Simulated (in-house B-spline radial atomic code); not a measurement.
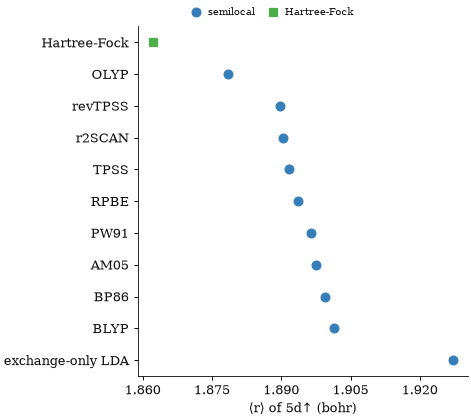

System: the W⁺ ion, configuration [Xe] 4f14 5d4 6s1 (high spin). All runs are non-relativistic, spin-polarised and spherical, computed with an in-house B-spline radial code. Hartree-Fock is the average over the configuration. The plot shows the mean radius (bohr) of the 5d up orbital by 11 methods.

> Rank the methods.

The most compact is Hartree-Fock (1.862) and the most diffuse exchange-only LDA (1.927), a spread of 3.4 %. In order (bohr): Hartree-Fock (1.862), OLYP (1.879), revTPSS (1.890), r2SCAN (1.890), TPSS (1.892), RPBE (1.894), PW91 (1.896), AM05 (1.898), BP86 (1.899), BLYP (1.901), exchange-only LDA (1.927).

Run times: 11 timed runs behind this needed 0.29 to 0.6 s of wall time each (median 0.3 s), on one thread (processor not recorded).
